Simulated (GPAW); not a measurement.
## Near-edge structure at the F K edge of CaF2 (Fluorite, Fm-3m)

What does one-electron theory with a core hole give for the F K edge of CaF2 (Fluorite, Fm-3m)?

Main program and level: GPAW 26.7.0; X-ray absorption from dipole matrix elements to empty bands, plane-wave PAW revPBE.

### Step 1. Set-up

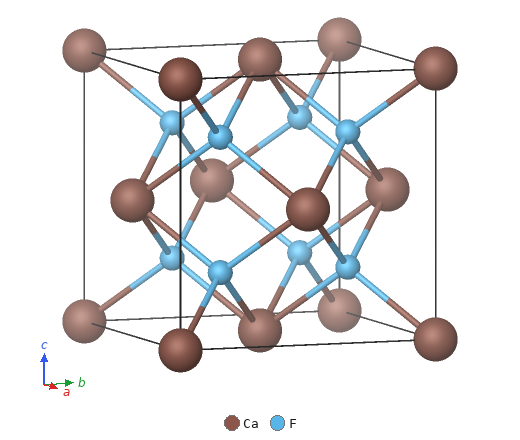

The starting structure, seen slightly off an axis (calcium brown, fluorine blue). This picture shows the conventional cell, with its axes. Some periodic images of atoms are drawn too.

### Step 2. The field without a hole

The ground state comes first: it tells whether the system has a gap, which decides how the excited electron is treated.

scf.py reads:

```python
import numpy as np
from ase import Atoms
from ase.parallel import parprint, paropen
from gpaw import GPAW, PW, FermiDirac, Mixer, MixerDif, setup_paths
from gpaw.test import gen
setup_paths.insert(0, '.')
gen('F', name='nch1s', xcname='revPBE', corehole=(1, 0, 0), write_xml=True)
from gpaw.mpi import world
world.barrier()

atoms = Atoms('CaF2',
    cell=[[0, 2.731, 2.731],
     [2.731, 0, 2.731],
     [2.731, 2.731, 0]],
    scaled_positions=[[0, 0, 0],
     [0.75, 0.75, 0.75],
     [0.25, 0.25, 0.25]],
    pbc=True)
atoms.calc = calc = GPAW(legacy_gpaw=True, mode=PW(500), xc='revPBE', setups={1: 'nch1s'},
    kpts={'size': (8, 8, 8), 'gamma': True}, occupations=FermiDirac(0.05),
    charge=0, mixer=Mixer(0.1, 5, 50), maxiter=150,
    convergence={'density': 0.0001}, txt='scf.txt')
energy = atoms.get_potential_energy() + calc.get_reference_energy()
ef = calc.get_fermi_level()
out = dict(energy=energy, fermi=ef, forces=atoms.get_forces().tolist())
parprint(f'all-electron energy {energy:.4f} eV, Fermi level {ef:.4f} eV')
ev = np.array([[calc.get_eigenvalues(k, s) for k in range(len(calc.get_ibz_k_points()))] for s in range(calc.get_number_of_spins())])
out['homo'], out['lumo'], out['counts'] = ev[ev < ef].max(), ev[ev > ef].min(), sorted(set((ev < ef).sum((0, 2)).tolist()))
out['filled'] = (ev[:, 0] < ef).sum(1).tolist()
import json
with paropen('out.json', 'w') as f:
    json.dump(out, f)
```

Started as:

```bash
$ OMP_NUM_THREADS=1 mpirun -n 4 gpaw python scf.py
```

Numbers of over 12 decimals in the logs are rounded to 6 here.

What it wrote:

```text
Input parameters:
  convergence: {density: 0.0001}
  kpts: {gamma: True,
         size: (8, 8, 8)}
  maxiter: 150
  mixer: {backend: pulay,
          beta: 0.1,
          method: separate,
          nmaxold: 5,
          weight: 50}
  mode: {ecut: 500.0,
         name: pw}
  occupations: {fixmagmom: False,
                name: fermi-dirac,
                width: 0.05}
  setups: {1: nch1s}
  xc: revPBE

Initialize ...

[... PAW data sets ...]

Reference energy: -23945.811415  # eV

Spin-paired calculation

[... convergence settings ...]
Symmetries present (total): 24
  [... symmetry matrices ...]

512 k-points: 8 x 8 x 8 Monkhorst-Pack grid + [1/16,1/16,1/16]
29 k-points in the irreducible part of the Brillouin zone
       k-points in crystal coordinates                weights
   0:     0.00000000    0.00000000    0.00000000          1/512
   1:     0.12500000    0.12500000    0.00000000          6/512
   2:     0.12500000    0.12500000    0.12500000          8/512
   3:     0.25000000    0.12500000    0.12500000         12/512
   4:     0.25000000    0.25000000    0.00000000          6/512
   5:     0.25000000    0.25000000    0.12500000         24/512
   6:     0.25000000    0.25000000    0.25000000          8/512
   7:     0.37500000    0.25000000   -0.37500000         24/512
   8:     0.37500000    0.25000000    0.12500000         24/512
   9:     0.37500000    0.25000000    0.25000000         24/512
          ...
  28:     0.50000000    0.50000000    0.50000000          4/512

Wave functions: Plane wave expansion
  Cutoff energy: 500.000 eV
  Number of coefficients (min, max): 1007, 1056
  Pulay-stress correction: 0.000000 eV/Ang^3 (de/decut=0.000000)
  Using FFTW library
  Wavefunction extrapolation:
    Improved wavefunction reuse through dual PAW basis

Occupation numbers: Fermi-Dirac:
  width: 0.0500  # eV

Eigensolver
   Davidson(niter=2)

Densities:
  Coarse grid: 20*20*20 grid
  Fine grid: 40*40*40 grid
  Total Charge: 0.000000

Density mixing:
  Method: separate
  Backend: pulay
  Linear mixing parameter: 0.1
  old densities: 5
  Width of damping distribution: 1.1
  Damping of long wavelength oscillations: 50

[... Hamiltonian set-up ...]
Number of atoms: 3
Number of atomic orbitals: 13
Number of bands in calculation: 13
Number of valence electrons: 24
Bands to converge: occupied

... initialized

Initializing position-dependent things.

Density initialized from atomic densities
Creating initial wave functions:
  13 bands from LCAO basis set

                    F

           F

       Ca

Atomic positions and initial magnetic moments

Positions:
   0 Ca     0.000000    0.000000    0.000000    ( 0.0000,  0.0000,  0.0000)
   1 F      4.096500    4.096500    4.096500    ( 0.0000,  0.0000,  0.0000)
   2 F      1.365500    1.365500    1.365500    ( 0.0000,  0.0000,  0.0000)

Unit cell:
           periodic     x           y           z      points  spacing
  1. axis:    yes    0.000000    2.731000    2.731000    20     0.1577
  2. axis:    yes    2.731000    0.000000    2.731000    20     0.1577
  3. axis:    yes    2.731000    2.731000    0.000000    20     0.1577

  Lengths:   3.862217   3.862217   3.862217
  Angles:   60.000000  60.000000  60.000000

Effective grid spacing dv^(1/3) = 0.1720

iter:   1   -16.976704
iter:   2   -16.573975   -0.91  -1.18
iter:   3   -16.205915   -0.56  -1.27
iter:   4   -16.457354   -0.82  -1.48
iter:   5   -16.313185   -1.37  -1.74
iter:   6   -16.314924   -2.39  -2.52
iter:   7   -16.317214c  -3.10  -2.79
iter:   8   -16.315518c  -3.39  -2.66
iter:   9   -16.315460c  -3.97  -3.12
iter:  10   -16.315488c  -5.56  -3.41
iter:  11   -16.315518c  -4.03  -3.37
iter:  12   -16.315474c  -5.46  -3.54
iter:  13   -16.315478c  -6.47  -3.97
iter:  14   -16.315469c  -5.61  -3.85
iter:  15   -16.315469c  -6.47  -4.06c
iter:  16   -16.315470c  -7.72c -4.09c

Converged after 16 iterations.

Dipole moment: (-0.000000, -0.000000, -0.000000) |e|*Ang

Energy contributions relative to reference atoms: (reference = -23945.811415)

Kinetic:        +22.403680
Potential:      -20.182812
External:        +0.000000
XC:             -18.413812
Entropy (-ST):   -0.000000
Local:           -0.122527
SIC:             +0.000000
--------------------------
Free energy:    -16.315470
Extrapolated:   -16.315470

Showing only first 2 kpts
 Kpt  Band  Eigenvalues  Occupancy
  0    10      0.87195    2.00000
  0    11      0.87195    2.00000
  0    12      8.67961    0.00000

  1    10      0.87840    2.00000
  1    11      0.87968    2.00000
  1    12      9.20622    0.00000

Fermi level: 3.25894

Gap: 7.568 eV
Transition (v -> c):
  (s=0, k=24, n=11, [0.50, 0.50, 0.00]) -> (s=0, k=0, n=12, [0.00, 0.00, 0.00])
Direct/indirect transitions are different
Direct gap: 7.808 eV
Transition at: (s=0, k=0, n=11, [0.00, 0.00, 0.00])

Forces in eV/Ang:
  0 Ca    0.00000   -0.00000   -0.00000
  1 F    -0.00000   -0.00000    0.00000
  2 F     0.00000    0.00000    0.00000
Scalar-relativistic atomic revPBE calculation for F (Fluorine, Z=9)
Core hole in 1s state (1s occupation: 2.0)
300 radial gridpoints.
|------------------------------------------------|
|------------------------------------------------|
[... the atom generator's iteration count ...]

Energy contributions:
-------------------------
Kinetic:      +99.714576
XC:           -10.281893
Potential:   -189.237499
-------------------------
Total:        -99.804817

state      eigenvalue         ekin         rmax
-----------------------------------------------
1s^2.0 :   -24.387643    37.275528        0.114
2s^2.0 :    -1.099999     4.184297        0.764
2p^5.0 :    -0.405820     3.358985        0.709
-----------------------------------------------
(units: Bohr and Hartree)

Generating PAW setup
Kinetic energy of the core from tauc = 74.626399
Cutoffs:
rc(s)=1.200
rc(p)=1.200
rc(d)=1.200
rc(vbar)=1.080
rc(comp)=1.200
rc(nct)=1.200

Kinetic energy of the core states: 74.551055
Charge: 0.0
Core electrons: 2.0
Valence electrons: 7.0
Pseudo-core charge: 0.000366
Shape function alpha=6.944
Pseudo-electron charge 6.030126
state    eigenvalue         norm
--------------------------------
2s(2) :    -1.099999     1.064519
*s    :    -0.099999
2p(5) :    -0.405820     0.780145
*p    :     0.594180
*d    :     0.000000
--------------------------------

Diagonalizing with gridspacing h=0.050

state   all-electron     PAW
-------------------------------
2s:      -1.099999    -1.101695
2p:      -0.405820    -0.407941
*d:                    0.050828
*f:                    0.078117
-------------------------------
all-electron energy -23962.1269 eV, Fermi level 3.2589 eV
```

It took 4 s on 4 MPI ranks of Arm Neoverse V2, shared host; peak memory 0.17 GiB.

The mesh shows a gap of 7.57 eV, so the hole is first treated in a charged cell, without the excited electron.

### Step 3. Spectrum without a core hole, 

This cheap baseline ignores the attraction of the hole: it shows the absorber's empty states as they are in the ground state. The data set with a hole of occupation 0 only carries the core orbital.

xas.py reads:

```python
import numpy as np
from ase import Atoms
from ase.parallel import parprint, paropen
from gpaw import GPAW, PW, FermiDirac, Mixer, MixerDif, setup_paths
from gpaw.test import gen
setup_paths.insert(0, '.')
gen('F', name='nch1s', xcname='revPBE', corehole=(1, 0, 0), write_xml=True)
from gpaw.mpi import world
world.barrier()

atoms = Atoms('CaF2',
    cell=[[0, 2.731, 2.731],
     [2.731, 0, 2.731],
     [2.731, 2.731, 0]],
    scaled_positions=[[0, 0, 0],
     [0.75, 0.75, 0.75],
     [0.25, 0.25, 0.25]],
    pbc=True)
atoms.calc = calc = GPAW(legacy_gpaw=True, mode=PW(500), xc='revPBE', setups={1: 'nch1s'},
    kpts={'size': (8, 8, 8), 'gamma': True}, occupations=FermiDirac(0.02),
    charge=0, mixer=Mixer(0.1, 5, 50), maxiter=150,
    convergence={'density': 0.0001}, txt='scf.txt')
energy = atoms.get_potential_energy() + calc.get_reference_energy()
ef = calc.get_fermi_level()
out = dict(energy=energy, fermi=ef, forces=atoms.get_forces().tolist())
parprint(f'all-electron energy {energy:.4f} eV, Fermi level {ef:.4f} eV')
ev = np.array([[calc.get_eigenvalues(k, s) for k in range(len(calc.get_ibz_k_points()))] for s in range(calc.get_number_of_spins())])
out['homo'], out['lumo'], out['counts'] = ev[ev < ef].max(), ev[ev > ef].min(), sorted(set((ev < ef).sum((0, 2)).tolist()))
out['filled'] = (ev[:, 0] < ef).sum(1).tolist()

from ase.units import Ha
from gpaw.xas import dipole_matrix_elements
nb = int(calc.get_number_of_electrons() / 2) + 28
top = nb
nscf = calc.fixed_density(kpts={'size': (5, 5, 5), 'gamma': True},
    convergence={'eigenstates': 1.0}, txt='nscf.txt')
nscf.diagonalize_full_hamiltonian(nbands=nb)
cell = atoms.cell.array
ops = [cell.T @ U.T @ np.linalg.inv(cell.T) for U in nscf.wfs.kd.symmetry.op_scc]
filled = [12]  # bands filled in the ground state, by spin
E = np.arange(-25, 34, 0.1)
fwhm = np.interp(E, [4, 25], [0.9, 3.5])
Y, X, zero, highest = 0, 0, 1e9, 1e9
for spin in range(nscf.get_number_of_spins()):
    wfs = nscf.wfs
    A = dipole_matrix_elements(wfs.setups[1])
    eps = np.zeros((wfs.kd.nibzkpts, nb))
    d = np.zeros((3, A.shape[1], wfs.kd.nibzkpts, nb), complex)
    for kpt in wfs.kpt_u:
        if kpt.s == spin and 1 in kpt.P_ani:
            eps[kpt.k] = kpt.eps_n * Ha
            d[:, :, kpt.k] = (kpt.weight * wfs.nspins / 2) ** 0.5 * np.inner(A, kpt.P_ani[1])
    world.sum(eps)
    world.sum(d)
    T = np.einsum('amkn,bmkn->abkn', d, d.conj()).real
    T = sum(np.einsum('ai,ijkn,bj->abkn', R, T, R) for R in ops) / len(ops)
    empty = np.ones_like(eps, bool) & (np.arange(nb) >= filled[spin])
    zero, highest = min(zero, eps[empty].min()), min(highest, eps[:, top - 1].min())
    lines = [(eps, T, empty)] if spin == 0 else lines + [(eps, T, empty)]
for eps, T, empty in lines:
    f = np.einsum('aakn->akn', T).reshape(3, -1)
    x = eps.ravel() - zero
    w = np.interp(x, E, fwhm) / 2.35482
    g = np.exp(-0.5 * ((E[:, None] - x) / w) ** 2) / (w * (2 * np.pi) ** 0.5)
    Y = Y + (f * empty.ravel()) @ g.T
    X = X + (f * ~empty.ravel()) @ g.T
out.update(E=E.round(2).tolist(), xas=Y.tolist(), xes=X.tolist(), zero=zero, valid=highest - zero, nk=len(eps), nb=nb)
for i in range(0, len(E), 10):
    parprint(f'{E[i]:7.2f}', *(f'{v:10.3e}' for v in Y[:, i]))
import json
with paropen('out.json', 'w') as f:
    json.dump(out, f)
```

Started as:

```bash
$ OMP_NUM_THREADS=1 mpirun -n 4 gpaw python xas.py
```

What it wrote:

```text
Input parameters:
  convergence: {density: 0.0001}
  kpts: {gamma: True,
         size: (8, 8, 8)}
  maxiter: 150
  mixer: {backend: pulay,
          beta: 0.1,
          method: separate,
          nmaxold: 5,
          weight: 50}
  mode: {ecut: 500.0,
         name: pw}
  occupations: {fixmagmom: False,
                name: fermi-dirac,
                width: 0.02}
  setups: {1: nch1s}
  xc: revPBE

Initialize ...

[...]
--------------------------
Free energy:    -16.310555
Extrapolated:   -16.310555

Showing only first 2 kpts
 Kpt  Band  Eigenvalues  Occupancy
[...]
1    11      0.88309    2.00000
  1    12      9.87554    0.00000

Fermi level: 3.25894

Gap: 7.625 eV
Transition (v -> c):
  (s=0, k=6, n=11, [0.40, 0.40, -0.20]) -> (s=0, k=0, n=12, [0.00, 0.00, 0.00])
Direct/indirect transitions are different
Direct gap: 7.808 eV
Transition at: (s=0, k=0, n=11, [0.00, 0.00, 0.00])
[key lines of the parts left out:]
Converged after 5 iterations.
Dipole moment: (-0.000000, -0.000000, -0.000000) |e|*Ang
```

It took 14 s on 4 MPI ranks; peak memory 0.15 GiB.

The run ended with an error.

The program stopped, so this step gives no result.

### Step 4. Supercell without a hole, the energy reference

The photon energy needs a difference of total energies, so the cell and mesh of the coming hole run are first run without a hole.

scf.py, as its differences from that of step 2:

```diff
@@ -10,12 +10,27 @@
 
-atoms = Atoms('CaF2',
-    cell=[[0, 2.731, 2.731],
-     [2.731, 0, 2.731],
-     [2.731, 2.731, 0]],
+atoms = Atoms('Ca6F12',
+    cell=[[5.462, -2.731, 2.731],
+     [-5.462, -2.731, 2.731],
+     [2.731, -5.462, -2.731]],
     scaled_positions=[[0, 0, 0],
-     [0.75, 0.75, 0.75],
-     [0.25, 0.25, 0.25]],
+     [0.33333333, 0, 0.33333333],
+     [0.5, 0.5, 0],
+     [0.16666667, 0.5, 0.66666667],
+     [0.66666667, 0, 0.66666667],
+     [0.83333333, 0.5, 0.33333333],
+     [0.875, 0.625, 0],
+     [0.20833333, 0.625, 0.33333333],
+     [0.375, 0.125, 0],
+     [0.04166667, 0.125, 0.66666667],
+     [0.54166667, 0.625, 0.66666667],
+     [0.70833333, 0.125, 0.33333333],
+     [0.29166667, 0.875, 0.66666667],
+     [0.625, 0.875, 0],
+     [0.79166667, 0.375, 0.66666667],
+     [0.45833333, 0.375, 0.33333333],
+     [0.95833333, 0.875, 0.33333333],
+     [0.125, 0.375, 0]],
     pbc=True)
-atoms.calc = calc = GPAW(legacy_gpaw=True, mode=PW(500), xc='revPBE', setups={1: 'nch1s'},
-    kpts={'size': (8, 8, 8), 'gamma': True}, occupations=FermiDirac(0.05),
+atoms.calc = calc = GPAW(legacy_gpaw=True, mode=PW(500), xc='revPBE', setups={6: 'nch1s'},
+    kpts={'size': (3, 2, 3), 'gamma': True}, occupations=FermiDirac(0.02),
     charge=0, mixer=Mixer(0.1, 5, 50), maxiter=150,
```

Started as:

```bash
$ OMP_NUM_THREADS=1 mpirun -n 4 gpaw python scf.py
```

What it wrote:

```text
Input parameters:
  convergence: {density: 0.0001}
  kpts: {gamma: True,
         size: (3, 2, 3)}
  maxiter: 150
  mixer: {backend: pulay,
          beta: 0.1,
          method: separate,
          nmaxold: 5,
          weight: 50}
  mode: {ecut: 500.0,
         name: pw}
  occupations: {fixmagmom: False,
                name: fermi-dirac,
                width: 0.02}
  setups: {6: nch1s}
  xc: revPBE

Initialize ...

[...]
2s(2) :    -1.099999     1.064519
*s    :    -0.099999
2p(5) :    -0.405820     0.780145
*p    :     0.594180
*d    :     0.000000
--------------------------------

Diagonalizing with gridspacing h=0.050

state   all-electron     PAW
-------------------------------
2s:      -1.099999    -1.101695
2p:      -0.405820    -0.407941
*d:                    0.050828
*f:                    0.078117
-------------------------------
all-electron energy -143772.8376 eV, Fermi level 3.2540 eV
[key lines of the parts left out:]
Converged after 19 iterations.
Dipole moment: (-0.000000, 0.000000, -0.000000) |e|*Ang
Free energy:    -97.969930
Fermi level: 3.25403
```

Run time: 36 s. Hardware: 4 MPI ranks; peak memory 0.32 GiB; 2.4 min of CPU time.

Reference energy: -143772.838 eV with the cores included.

(Part 1 of 3 ends here.)

[Banner, clock and machine lines of the logs are left out without a mark of their own.]

[Logs are printed without paths, hosts, clocks, repeated set-up lines and the standing remarks that a program may print on its own settings, such as how far it seeks lower states.]

[Hosts, paths, dates, database ids (printed as entryN), source tags and the programs' standing remarks are cut or masked in the printed files.]

[Lists of maxima count a maximum above −3 eV only where it reaches 4 % of the highest in the window and stands out from its surroundings by 2 % of it (1.5 % where it reaches 55 %); shoulders and weaker maxima are passed over, and of the rest the first, up to two pre-edge ones and the few strongest are named.]
